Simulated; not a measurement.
# Geometry relaxation, with input and output: HCl

- system: HCl
- method: RKS PBE0-D4/def2-TZVP

Figures and captions count atoms from 1; the log counts them from 0 in places.

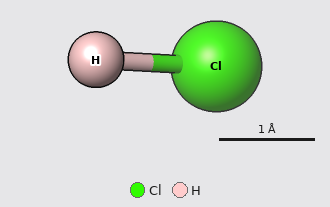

The input geometry (ball-and-stick view, seen at a tilt). Bond lengths as drawn: Cl–H 1.49 Å.

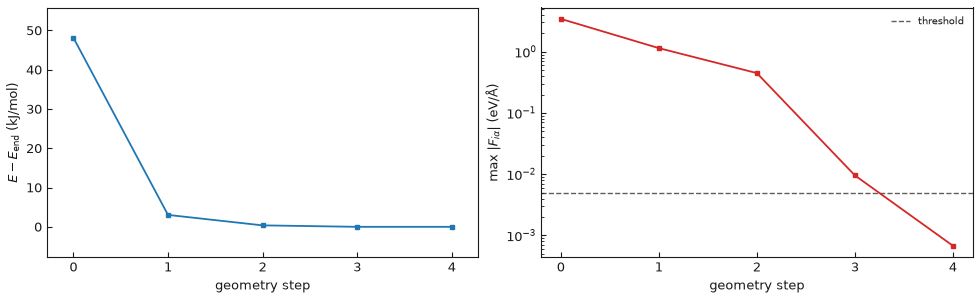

Progress of the relaxation, step by step (the first geometry is step 0 here and step 1 in the log).

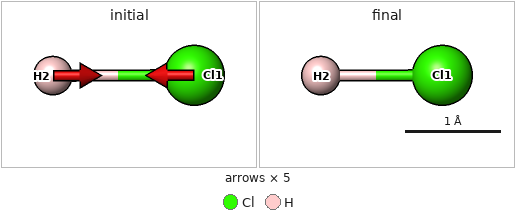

Before (left) and after (right) the relaxation, at one scale (ball-and-stick view, seen at a tilt). The red arrows give the displacements, magnified 5 times. The largest moves after the best rigid fit, 0.10 Å, are those of Cl1 and H2. By element the largest moves are H 0.10 Å, Cl 0.10 Å. Among the contacts that change: Cl1–H2 1.489 → 1.279 Å. The energy falls by 48.1 kJ/mol in 4 geometry steps. The largest force component goes from 3.4 to 0.00068 eV/Å. (Atoms are counted from 1 in the order of the input.)

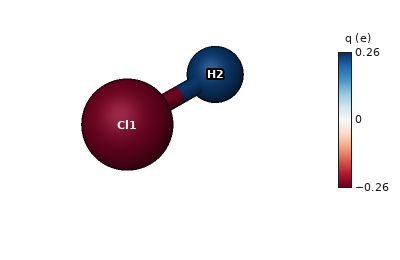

Mulliken charges, as the colour of each atom (ball-and-stick view, seen at an oblique angle; atoms are numbered from 1 in the order of the input). By element: Cl −0.25 and H +0.25 e.

The input that produced these results follows, with the program's output.

**Input file**
```yaml
crystal:
  periodic: [false, false, false]
  atoms:
    - {symbol: Cl, position_ang: [2.567282, 0.976782, 1.871582]}
    - {symbol: H, position_ang: [2.857475, 0.305073, 0.574907]}
basis:
  gaussian: {orbitals: def2-TZVP}
hamiltonian: {xc: pbe0, dispersion: d4}
relax: {f_tol: 0.005, max_steps: 200}
```

Launch command:
```bash
dft run in.yaml --threads 4 --pin off --events-out ev --progress --plain --max-ram 66560MiB --backend cpu
```

**Output**
```
Functional definition: PBE0
  name "PBE0"
  cite "Adamo & Barone, J. Chem. Phys. 110, 6158 (1999) doi:10.1063/1.478522"
  cite "Perdew, Burke & Ernzerhof, Phys. Rev. Lett. 77, 3865 (1996) doi:10.1103/PhysRevLett.77.3865"
  parent pbe
  parameter a = 0.25
  parameter kappa = 0.804
  parameter beta = 0.06672455060314922
  exchange = (1 - a)*pbe_x(kappa = kappa, mu = beta*pi^2/3) + a*exact_x
  correlation = pbe_c(beta = beta)
312 factors; their error is unknown
mean field evaluation 1: about -12534.4643 eV, gradient 1.0e1 eV
mean field evaluation 2: about -12534.4515 eV, gradient 1.2e1 eV
mean field evaluation 4: about -12534.7788 eV, gradient 2.9e-1 eV
mean field evaluation 8: about -12534.8174 eV, gradient 1.1e-3 eV
mean field -12534.81742549 eV, -460.6460439823 hartree, gradient 4.6e-5 eV, S^2 0.000000; 0 other end points of the search recorded, 0 dependent functions left out
the calculation of the forces begins
reference -12534.81744193 eV, -460.6460445866 hartree; 9, 9 occupied and 34, 34 virtual orbitals, 312 factors
relax step   1: F+E_penalty+E_count = -12534.82214015 eV  Δ(F+E_penalty+E_count) = +0.000e0 eV  max|allowed force component| = 3.441e0 eV/Å  Δτ_max = 0.0000 Å  (21 SCF iters, accepted)
these checks for a lower state are left out or cut short: starts, cluster_reference, orbital_swaps, neighbouring_geometries, increment
312 factors; their error is unknown
mean field evaluation 16: about -12535.2850 eV, gradient 7.0e-5 eV
mean field -12535.28497664 eV, -460.6632261701 hartree, gradient 4.8e-6 eV, S^2 0.000000; 0 other end points of the search recorded, 0 dependent functions left out
the calculation of the forces begins
reference -12535.28499223 eV, -460.6632267433 hartree; 9, 9 occupied and 34, 34 virtual orbitals, 312 factors
relax step   2: F+E_penalty+E_count = -12535.28958934 eV  Δ(F+E_penalty+E_count) = -4.674e-1 eV  max|allowed force component| = 1.144e0 eV/Å  Δτ_max = 0.0820 Å  (25 SCF iters, accepted)
these checks for a lower state are left out or cut short: starts, cluster_reference, orbital_swaps, neighbouring_geometries, increment
312 factors; their error is unknown
mean field -12535.31260923 eV, -460.6642416493 hartree, gradient 1.1e-5 eV, S^2 0.000000; 0 other end points of the search recorded, 0 dependent functions left out
the calculation of the forces begins
reference -12535.31262450 eV, -460.6642422104 hartree; 9, 9 occupied and 34, 34 virtual orbitals, 312 factors
relax step   3: F+E_penalty+E_count = -12535.31717485 eV  Δ(F+E_penalty+E_count) = -2.759e-2 eV  max|allowed force component| = 4.477e-1 eV/Å  Δτ_max = 0.0306 Å  (24 SCF iters, accepted)
these checks for a lower state are left out or cut short: starts, cluster_reference, orbital_swaps, neighbouring_geometries, increment
312 factors; their error is unknown
mean field evaluation 32: about -12535.3165 eV, gradient 9.9e-6 eV
mean field -12535.31645627 eV, -460.6643830253 hartree, gradient 1.0e-5 eV, S^2 0.000000; 0 other end points of the search recorded, 0 dependent functions left out
the calculation of the forces begins
reference -12535.31647162 eV, -460.6643835893 hartree; 9, 9 occupied and 34, 34 virtual orbitals, 312 factors
relax step   4: F+E_penalty+E_count = -12535.32103445 eV  Δ(F+E_penalty+E_count) = -3.860e-3 eV  max|allowed force component| = 9.564e-3 eV/Å  Δτ_max = 0.0078 Å  (24 SCF iters, accepted)
these checks for a lower state are left out or cut short: starts, cluster_reference, orbital_swaps, neighbouring_geometries, increment
312 factors; their error is unknown
mean field -12535.31645838 eV, -460.6643831027 hartree, gradient 4.0e-6 eV, S^2 0.000000; 0 other end points of the search recorded, 0 dependent functions left out
the calculation of the forces begins
reference -12535.31647372 eV, -460.6643836666 hartree; 9, 9 occupied and 34, 34 virtual orbitals, 312 factors
relax step   5: F+E_penalty+E_count = -12535.32103631 eV  Δ(F+E_penalty+E_count) = -1.856e-6 eV  max|allowed force component| = 6.787e-4 eV/Å  Δτ_max = 0.0002 Å  (16 SCF iters, accepted)
312 factors; their error is unknown
mean field -12535.31645838 eV, -460.6643831027 hartree, gradient 2.0e-5 eV, S^2 0.000000; 1 other end points of the search recorded, 0 dependent functions left out
the calculation of the forces begins
reference -12535.31647372 eV, -460.6643836666 hartree; 9, 9 occupied and 34, 34 virtual orbitals, 312 factors
Total energy: -12535.32105165 eV, -460.6645519024 hartree
Atom 0 at     2.587746     0.929414     1.780142 Å, force     0.000152    -0.000352    -0.000679 eV/Å
Atom 1 at     2.837011     0.352441     0.666347 Å, force    -0.000152     0.000352     0.000679 eV/Å
Dipole moment:     0.051186    -0.118481    -0.228717 e Å
```

**Trajectory as extended XYZ (Å, eV, eV/Å), 5 frames, from step=1 to step=5**
```
2
Properties=species:S:1:pos:R:3:forces:R:3 step=1 energy=-12534.82214
Cl    2.5673    0.9768    1.8716    0.7700  -1.7824  -3.4408
H     2.8575    0.3051    0.5749   -0.7700   1.7824   3.4408
2
Properties=species:S:1:pos:R:3:forces:R:3 step=2 energy=-12535.28959
Cl    2.5833    0.9398    1.8001    0.2561  -0.5927  -1.1442
H     2.8415    0.3421    0.6464   -0.2561   0.5927   1.1442
2
Properties=species:S:1:pos:R:3:forces:R:3 step=3 energy=-12535.31718
Cl    2.5892    0.9260    1.7735   -0.1002   0.2319   0.4477
H     2.8355    0.3559    0.6730    0.1002  -0.2319  -0.4477
2
Properties=species:S:1:pos:R:3:forces:R:3 step=4 energy=-12535.32103
Cl    2.5877    0.9295    1.7803    0.0021  -0.0050  -0.0096
H     2.8370    0.3524    0.6662   -0.0021   0.0050   0.0096
2
Properties=species:S:1:pos:R:3:forces:R:3 step=5 energy=-12535.32104
Cl    2.5877    0.9294    1.7801    0.0002  -0.0004  -0.0007
H     2.8370    0.3524    0.6663   -0.0002   0.0004   0.0007
```

**Summary**

- outcome: converged
- total energy: −12535.3211 eV
- mean-field energy: −12535.3165 eV
- dispersion energy: −0.0046 eV
- SCF solution under orbital rotations: stable
- largest force (length of the vector) at the end: 0.001 eV/Å
- dipole moment: 1.26 D
- hardware: 4 CPU threads, shared host
- wall time: 0.75 s (CPU time 1.9 s)
- peak memory: 1 GiB

Hardware used: 4 threads of AMD EPYC 7R13. The machine was shared, and the program was a development build.
